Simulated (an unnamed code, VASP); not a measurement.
# Cross-check of ZnO (zincite) between VASP and the unnamed code

Wanted: the spread between two codes on one cell, functional and k mesh.

Calculated with the unnamed code; plane waves, with VASP 6.6.1 beside it; single point at PBEsol.

**1. The structure**

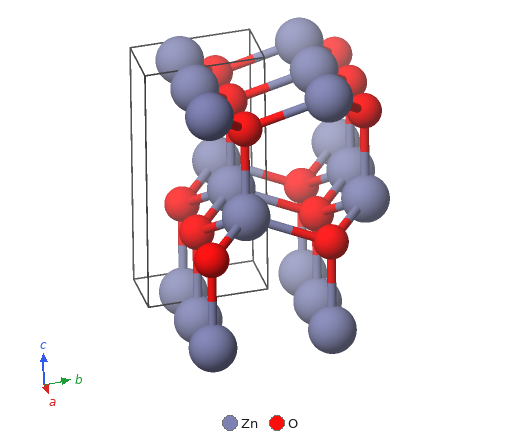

The starting structure, seen slightly off an axis (zinc blue, oxygen red). 3×2×1 cells are drawn. Some periodic images of atoms are drawn too.

Structure file:

```xyz
4
Lattice="3.2493 0.0000 0.0000 -1.6247 2.8140 0.0000 0.0000 0.0000 5.2057" Properties=species:S:1:pos:R:3 pbc="T T T"
Zn    1.6247    0.9380    0.0000
Zn    0.0000    1.8760    2.6029
O     0.0000    1.8760    4.5759
O     1.6247    0.9380    1.9730
```

**2. VASP: single point, PBEsol**

With cell and atoms fixed, the geometry can't cause a difference; cores, projectors, grids and the points listed under the comparison can.

Lines of VASP's logs that name or quote its potential files are left out.

The input, INCAR:

```
SYSTEM = ZnO
PREC = Accurate
ENCUT = 520
EDIFF = 1E-05
NELM = 100
ISMEAR = 0
SIGMA = 0.05
LREAL = .FALSE.
ALGO = Normal
GGA = PS
NBANDS = 24
LORBIT = 11
LWAVE = .FALSE.
LCHARG = .FALSE.
KPAR = 8
```

The input, POSCAR:

```
ZnO
1.0
    3.2493080000      0.0000000000      0.0000000000
   -1.6246540000      2.8139832727      0.0000000000
    0.0000000000      0.0000000000      5.2057090000
Zn O
2 2
Direct
    0.6666666667      0.3333333333      0.0000000000
    0.3333333333      0.6666666667      0.5000000000
    0.3333333333      0.6666666667      0.8790100000
    0.6666666667      0.3333333333      0.3790100000
```

The input, KPOINTS:

```
Automatic mesh
0
Gamma
8 8 4
0 0 0
```

The projector-augmented-wave data sets are Zn and O (PBE family, release 64).

Command:

```console
mpirun -np 8 vasp_std
```

Numbers of over 12 decimals in the logs are rounded to 6 here.

The program printed:

```text
[banner, memory and clock lines left out]
running    8 mpi-ranks, on    1 nodes
 distrk:  each k-point on    1 cores,    8 groups
 distr:  one band on    1 cores,    1 groups

 POSCAR found type information on POSCAR ZnO
 POSCAR found :  2 types and       4 ions
|                                                                             |
|           W    W    AA    RRRRR   N    N  II  N    N   GGGG   !!!           |
|           W    W   A  A   R    R  NN   N  II  NN   N  G    G  !!!           |
|           W    W  A    A  R    R  N N  N  II  N N  N  G       !!!           |
|           W WW W  AAAAAA  RRRRR   N  N N  II  N  N N  G  GGG   !            |
|           WW  WW  A    A  R   R   N   NN  II  N   NN  G    G                |
|           W    W  A    A  R    R  N    N  II  N    N   GGGG   !!!           |
|                                                                             |
|     For optimal performance we recommend to set                             |
|       NCORE = 2 up to number-of-cores-per-socket                            |
|     NCORE specifies how many cores store one orbital (NPAR=cpu/NCORE).      |
|     This setting can greatly improve the performance of VASP for DFT.       |
|     The default, NCORE=1 might be grossly inefficient on modern             |
|     multi-core architectures or massively parallel machines. Do your        |
|     Unfortunately you need to use the default for GW and RPA                |
|     calculations (for HF NCORE is supported but not extensively tested      |
|     yet).                                                                   |
|                                                                             |

|                                                                             |
|               ----> ADVICE to this user running VASP <----                  |
|                                                                             |
|     You enforced a specific xc type in the INCAR file but a different       |
|     [... a line on the potential file left out ...]
|     I HOPE YOU KNOW WHAT YOU ARE DOING!                                     |
|                                                                             |

 LDA part: xc-table for (Slater+PW92), standard interpolation
 POSCAR, INCAR and KPOINTS ok, starting setup
 FFT: planning ... GRIDC
 FFT: planning ... GRID_SOFT
 FFT: planning ... GRID
 WAVECAR not read
 entering main loop
       N       E                     dE             d eps       ncg     rms          rms(c)
DAV:   1     0.281461054693E+03    0.28146E+03   -0.18459E+04  1448   0.217E+03
DAV:   2     0.541370459946E+01   -0.27605E+03   -0.26222E+03  1608   0.427E+02
DAV:   3    -0.217888375973E+02   -0.27203E+02   -0.27001E+02  1656   0.140E+02
DAV:   4    -0.222071859749E+02   -0.41835E+00   -0.41815E+00  1648   0.185E+01
DAV:   5    -0.222096932967E+02   -0.25073E-02   -0.25073E-02  1680   0.136E+00    0.140E+01
DAV:   6    -0.193095334448E+02    0.29002E+01   -0.77799E+00  2520   0.654E+01    0.906E+00
DAV:   7    -0.194500056331E+02   -0.14047E+00   -0.23546E+00  1520   0.169E+01    0.535E+00
DAV:   8    -0.194524087287E+02   -0.24031E-02   -0.58316E-01  1992   0.734E+00    0.161E+00
DAV:   9    -0.194041274710E+02    0.48281E-01   -0.10958E-01  2200   0.641E+00    0.355E-01
DAV:  10    -0.194060494303E+02   -0.19220E-02   -0.40244E-02  1440   0.143E+00    0.121E-01
DAV:  11    -0.194060131748E+02    0.36256E-04   -0.87387E-04  1880   0.308E-01    0.277E-02
DAV:  12    -0.194060417902E+02   -0.28615E-04   -0.39881E-05  1608   0.769E-02    0.249E-02
DAV:  13    -0.194060370291E+02    0.47611E-05   -0.91046E-06  1088   0.613E-02
   1 F= -.19406037E+02 E0= -.19406037E+02  d E =-.159179E-11
```

Hardware: 8 MPI ranks of Intel Xeon Platinum 8559C (Emerald Rapids), shared host.

Parts of OUTCAR (step 2):

```text
ion  position               nearest neighbor table
   1  0.667  0.333  0.000-   4 1.97   3 1.98   3 1.98   3 1.98
   2  0.333  0.667  0.500-   3 1.97   4 1.98   4 1.98   4 1.98
   3  0.333  0.667  0.879-   2 1.97   1 1.98   1 1.98   1 1.98
   4  0.667  0.333  0.379-   1 1.97   2 1.98   2 1.98   2 1.98

  LATTYP: Found a hexagonal cell.
 ALAT       =     3.2493080000
 C/A-ratio  =     1.6020977390

 Subroutine GETGRP returns: Found 12 space group operations
 (whereof  6 operations were pure point group operations)

The static configuration has the point symmetry C_3v.
 The point group associated with its full space group is C_6v.

 Found     30 irreducible k-points:

   k-points           NKPTS =     30   k-points in BZ     NKDIM =     30   number of bands    NBANDS=     24

   dimension x,y,z NGX =    24 NGY =   24 NGZ =   40
   dimension x,y,z NGXF=    48 NGYF=   48 NGZF=   80

   ENCUT  =  520.0 eV  38.22 Ry    6.18 a.u.   6.04  6.04  9.68*2*pi/ulx,y,z

   NELECT =      36.0000    total number of electrons

 k-points in reciprocal lattice and weights: Automatic mesh
   0.00000000  0.00000000  0.00000000       0.004
   0.12500000 -0.00000000  0.00000000       0.023
   0.25000000 -0.00000000  0.00000000       0.023
   0.37500000 -0.00000000  0.00000000       0.023
   0.50000000 -0.00000000  0.00000000       0.012
   0.12500000  0.12500000  0.00000000       0.023
   0.25000000  0.12500000  0.00000000       0.047
   0.37500000  0.12500000  0.00000000       0.047
   0.25000000  0.25000000  0.00000000       0.023
[...]
0.25000000  0.25000000  0.50000000       0.023
   0.37500000  0.25000000  0.50000000       0.023

 average (electrostatic) potential at core
       1 -35.6508       2 -35.6508       3 -73.1877       4 -73.1877

 E-fermi :   1.2643

 k-point     1 :       0.0000    0.0000    0.0000
  band No.  band energies     occupation
    ...
     14       0.2286      2.00000
     15       0.2286      2.00000
     16       0.9755      2.00000
     17       1.0478      2.00000
     18       1.0479      2.00000
     19       1.7314      0.00000
     20       6.1458      0.00000
     21       9.1881      0.00000
     22      13.7637      0.00000
     23      13.7637      0.00000
    ...

 k-point     2 :       0.1250   -0.0000    0.0000
  band No.  band energies     occupation
    ...
     14      -0.3279      2.00000
     15       0.0213      2.00000
     16       0.2262      2.00000
     17       0.8689      2.00000
     18       0.9379      2.00000
     19       2.7660      0.00000
     20       6.7747      0.00000
     21       9.1713      0.00000
     22      12.3526      0.00000
     23      13.9168      0.00000
    ...

 k-point     3 :       0.2500   -0.0000    0.0000
  band No.  band energies     occupation
    ...
     14      -1.4739      2.00000
     15      -0.6756      2.00000
     16      -0.4800      2.00000
     17       0.5419      2.00000
     18       0.6553      2.00000
     19       4.2204      0.00000
     20       7.9834      0.00000
     21       9.0766      0.00000
     22      10.5206      0.00000
     23      12.5485      0.00000
    ...

  Total       -0.4044278     -0.4044278      0.1100152      0.0000000      0.0000000      0.0000000
  in kB      -13.6131715    -13.6131715      3.7031481      0.0000000      0.0000000      0.0000000
  external PRESSURE =      -7.8410650 kB  Pullay stress =       0.0000000 kB

  energy-cutoff  :      520.00
  volume of cell :       47.60
      direct lattice vectors                 reciprocal lattice vectors
     3.249308000  0.000000000  0.000000000     0.307757836  0.177684070  0.000000000
    -1.624654000  2.813983273  0.000000000     0.000000000  0.355368139  0.000000000
     0.000000000  0.000000000  5.205709000     0.000000000  0.000000000  0.192096792

 POSITION                                       TOTAL-FORCE (eV/Angst)
 -----------------------------------------------------------------------------------
      1.62465      0.93799      0.00000        -0.000000     -0.000000     -0.066274
     -0.00000      1.87599      2.60285        -0.000000      0.000000     -0.066274
     -0.00000      1.87599      4.57587        -0.000000      0.000000      0.066274
      1.62465      0.93799      1.97302         0.000000      0.000000      0.066274
 -----------------------------------------------------------------------------------
    total drift:                               -0.000000     -0.000000     -0.000259

  FREE ENERGIE OF THE ION-ELECTRON SYSTEM (eV)
  ---------------------------------------------------
  free  energy   TOTEN  =       -19.4060370291 eV

  energy  without entropy=      -19.4060370291  energy(sigma->0) =      -19.40603703

 total charge
# of ion       s       p       d       tot
------------------------------------------
    1        0.463   0.495   9.903  10.860
    2        0.463   0.495   9.903  10.860
    3        1.544   3.437   0.000   4.981
    4        1.544   3.437   0.000   4.981
--------------------------------------------------
tot          4.014   7.863  19.806  31.683

[... 3 further parts left out ...]
```

The run ends at a pressure of -0.78 GPa, with forces up to 0.066 eV/Å.

**3. The unnamed code: single point, PBEsol**

The unnamed code runs on its default PAW (the set named soft_2) files.

The same cell, functional, mesh and smearing now go to the unnamed code, which takes its cutoff from its data sets.

The input, input.yaml:

```yaml
crystal:
  lattice:
    - [3.249308, 0.0, 0.0]
    - [-1.624654, 2.8139832727, 0.0]
    - [0.0, 0.0, 5.205709]
  atoms:
    - { symbol: Zn, position: [0.6666666667, 0.3333333333, 0.0] }
    - { symbol: Zn, position: [0.3333333333, 0.6666666667, 0.5] }
    - { symbol: O, position: [0.3333333333, 0.6666666667, 0.87901] }
    - { symbol: O, position: [0.6666666667, 0.3333333333, 0.37901] }
hamiltonian:
  xc: pbesol
  pseudopotentials: { kind: paw }
kpoints:
  mp_grid: { grid: [8, 8, 4] }
scf:
  occupations: { method: gaussian, width: 0.05 }
  n_extra_bands: 5
output:
  forces: true
  stress: true
  eigenvalues: true
  write_density: true
  write_potential: true
  elf: true
  volumetric_format: npy
```

Command:

```console
dft run input.yaml --threads 2 --pin off --max-ram 4608MiB --backend cpu --events-out ev --progress --plain --runs-dir out
```

The program printed:

```text
scf.n_extra_bands = 5 over 18 filled bands (N_el = 36.0): the run solves 23 bands
Engine: dft, aarch64-unknown-linux-gnu
Pseudopotentials: kind: paw
Pseudopotential: Zn, paw, valence charge 12, recommended cutoff 420 eV (normal), Zn.paw
Pseudopotential: O, paw, valence charge 6, recommended cutoff 420 eV (normal), O.paw
Functional definition: PBEsol
  exchange = pbesol_x
  correlation = pbesol_c
Crystal: 4 atoms, lattice volume = 47.598 Å³
Basis set: ecut = 420 eV, 941 PW (Γ), exchange–correlation on 48×48×72 points (8 copies of the dense FFT grid, shifted against one another)
Bands: 23, of which v1, the nominal top of the filled ones, is band 18 counted from 1 (17 counted from 0)
Symmetry: 12 space group operations
Space group: P63mc (ITA 186), of the structure as read, at distance tolerance 3.6e-5 Å
k-points: 30 of 256 (time reversal used)
Non-local potential: Zn, projectors of the file, l = 0: 2, l = 1: 2, l = 2: 3, l = 3: 1
Non-local potential: O, projectors of the file, l = 0: 2, l = 1: 2, l = 2: 1
PAW form: soft (Blöchl's): semilocal exchange-correlation on the pseudo side does not see the compensation charge
PAW frozen core: Zn, regenerated for the run's functional, and the local potential with it (the file was generated under x = pbe(κ = 0.804, μ = 0.219515), c = pbe(β = 0.066725))
PAW frozen core: O, regenerated for the run's functional, and the local potential with it (the file was generated under x = pbe(κ = 0.804, μ = 0.219515), c = pbe(β = 0.066725))
PAW one-centre angular grid: Zn, 590 points (default); XC on 64 Gauss nodes
PAW one-centre angular grid: O, 110 points (default); XC on 64 Gauss nodes
Initial density: superposition of atomic densities (neutral atoms: chi_scale 0, normalization atom), corrected by the library's trained network
Initial wavefunctions: pseudopotential atomic-orbital guess
Functional: x = pbesol(κ = 0.804, μ = 0.123457), c = pbesol(β = 0.046)
SCF iter   1: F=—  HF=-7684.278667 eV  |F-HF|=—  |Δ(HF+E_count)|=         —  Δρ=1.58e-2  dr2=9.51e-2  ethr=1.77e-3  ⟨swp⟩=6.2  Hψ=3117  notcnv=0
preconditioner: auto → Resta (q_TF=auto, 2.604 Å⁻¹)  ε∞=6.9  [insulator: Δε(μ)=0.559 eV  Ē_g=13.282 eV  σ=0.050 eV  W_gap=1.00  n_scr=22 (ndim 8)  ℏωp=32.3 eV  f_vac=0.035  D(μ)=0.00/eV (n_scr^D=0)  ε∞_Penn≈6.9]
SCF iter   2: F=—  HF=-7684.253955 eV  |F-HF|=—  |Δ(HF+E_count)|=   2.47e-2  Δρ=2.13e-3  dr2=9.87e-4  ethr=2.64e-4  ⟨swp⟩=3.0  Hψ=1583  notcnv=0  defer=29
SCF iter   3: F=—  HF=-7684.253951 eV  |F-HF|=—  |Δ(HF+E_count)|=   3.62e-6  Δρ=1.13e-3  dr2=4.63e-4  ethr=2.74e-6  ⟨swp⟩=1.1  Hψ=699  notcnv=0  defer=30
SCF iter   4: F=—  HF=-7684.253959 eV  |F-HF|=—  |Δ(HF+E_count)|=   7.97e-6  Δρ=4.82e-4  dr2=9.66e-5  ethr=1.29e-6  ⟨swp⟩=1.0  Hψ=660  notcnv=0  defer=30
SCF iter   5: F=—  HF=-7684.253966 eV  |F-HF|=—  |Δ(HF+E_count)|=   7.06e-6  Δρ=1.65e-4  dr2=8.70e-6  ethr=2.68e-7  ⟨swp⟩=2.0  Hψ=1140  notcnv=0  defer=30
SCF iter   6: F=—  HF=-7684.253966 eV  |F-HF|=—  |Δ(HF+E_count)|=   2.81e-7  Δρ=2.67e-5  dr2=2.94e-7  ethr=2.42e-8  ⟨swp⟩=2.0  Hψ=1140  notcnv=0  defer=30
SCF iter   7: F=-7684.253966 eV  HF=-7684.253966 eV  |F-HF|=5.56e-8  |Δ(HF+E_count)|=   5.03e-8  Δρ=8.95e-6  dr2=3.90e-8  ethr=2.78e-10  ⟨swp⟩=11.6  Hψ=4918  notcnv=0
SCF 1 converged in 7 iterations: F = -7684.253966 eV  dr2 = 3.90e-8
  greatest PAW one-centre occupation: 0.987 electrons in one spin orbital (limit 2), on the Zn atom at site 1 (counted from 0), in its partial waves of l = 2
SCF converged after 7 iterations
Free energy (F): -7684.253966 eV
Harris-Foulkes:  -7684.253966 eV  (|F-HF|=5.56e-8)
Internal energy: -7684.253966 eV  (E = F + TS)
E sigma→0 (E₀):  -7684.253966 eV
Fermi energy:    7.413161 eV
--- Per-component energies (eV) ---
  E_band       = 59.543010
  E_kinetic    = 610.215095
  E_local      = -4002.109317  (includes V_loc(G=0)·N_el)
  E_nonlocal   = 1338.086008
  E_hartree    = 1639.938060
  E_xc         = -414.820135
  E_vxc        = -289.277429  (∫ρ·V_xc dr)
  E_paw        = -3894.638454  (= ΣΔE_a)
  E_vpaw       = -877.258798  (= ΣTr[D̂ρ^β])
  E_aug_tail   = 0.004235  (compensation charges beyond the density's cutoff)
  E_ewald      = -2962.594745
  E_core_change = 1.665286  (= ΣΔE_core)
  E_smearing   = -0.000000  (= −TS)
  E_closure    = -0.000000  (closes the sum)
  Σ components = -7684.253966   (vs F -7684.253966, Δ=0.00e0)
--- Forces (eV/Å), atoms counted from 1 ---
  atom   1  Zn     0.00000000     0.00000000    -0.06184254
  atom   2  Zn     0.00000000    -0.00000000    -0.06184254
  atom   3  O      0.00000000     0.00000000     0.06184563
  atom   4  O      0.00000000    -0.00000000     0.06184563
  max |Σ_I F_I| component: 6.17e-6 eV/Å
--- Stress (GPa, compression-positive) ---
       -2.005364       0.000000      -0.000000
        0.000000      -2.005364      -0.000000
       -0.000000      -0.000000      -0.352543
  P = ⅓ Tr σ = -1.4544 GPa (-14.544 kbar)
--- Band table (eV; the first three rows and the last of 30) ---
  k-point 0: bands = [... 14 lower, 6.2446, 6.9881, 7.0620, 7.0620, 7.7618, 12.1842, 15.2069, 19.8127, ... 1 higher]
  k-point 1: bands = [... 14 lower, 6.3664, 6.3664, 6.9445, 6.9445, 8.9215, 11.6828, 15.6691, 19.2986, ... 1 higher]
  k-point 2: bands = [... 14 lower, 6.6578, 6.6578, 6.6578, 6.6578, 10.4443, 10.4443, 17.0570, 17.0570, ... 1 higher]
  k-point 29: bands = [... 14 lower, 4.5194, 4.5194, 5.8177, 5.8177, 14.1751, 14.1751, 15.4224, 15.4224, ... 1 higher]
```

The job ended after 2.4 s (2 threads of Arm Neoverse V1, shared host; peak memory 0.34 GiB; 4.6 s of CPU time).

Reading the cycles: dr2 is the Hartree energy of the density residual (eV), the measure of convergence; HF is the Harris–Foulkes estimate of the energy, which meets the free energy F at convergence.

The run ends at a pressure of -1.45 GPa, with forces up to 0.062 eV/Å.

**4. Side by side**

Known differences besides the PAW data sets themselves: the cutoff is 420 eV in the unnamed code and 520 eV in VASP; the unnamed code makes its cores anew for this functional, VASP keeps those of its PBE data sets; VASP leaves aspherical gradient terms in its spheres out (LASPH is not set), the unnamed code keeps them. Total energies have different zeros and are not compared.

Both answers:

```csv
quantity,unnamed code,VASP,difference
pressure (GPa),-1.45,-0.78,-0.67
gap on the k mesh (eV),0.700,0.683,+0.016
```

Forces (eV/Å; atoms numbered as in POSCAR):

```csv
atom,"unnamed code x, y, z","VASP x, y, z"
Zn1,"0.000, 0.000, -0.062","0.000, 0.000, -0.066"
Zn2,"0.000, 0.000, -0.062","0.000, 0.000, -0.066"
O3,"0.000, 0.000, 0.062","0.000, 0.000, 0.066"
O4,"0.000, 0.000, 0.062","0.000, 0.000, 0.066"
```

The forces differ by 2.6 meV/Å r.m.s., which is 6.7 % of the r.m.s. force of 0.04 eV/Å (both taken over all components). The unnamed code's pressure holds a Pulay correction of 0.75 GPa; VASP's holds none.

**5. What came out**

| Item | Value |
| --- | --- |
| r.m.s. force difference (single point, PBEsol) | 2.6 meV/Å |
| difference in pressure (single point, PBEsol) | -0.67 GPa |

**Reading.** The difference in pressure is -0.67 GPa (single point, PBEsol), within the 1 GPa picked in this series as the mark of a large difference. Differences of this kind measure data sets and numerical settings, not the functional's error against experiment.

[Lines on the potential files, build, host, timing and source positions are cut from VASP's logs without a mark.]

[Logs are printed without paths, hosts, clocks, repeated set-up lines and the standing remarks that a program may print on its own settings, such as how far it seeks lower states.]

[Hosts, paths, dates, database ids (printed as entryN), source tags and the programs' standing remarks are cut or masked in the printed files.]
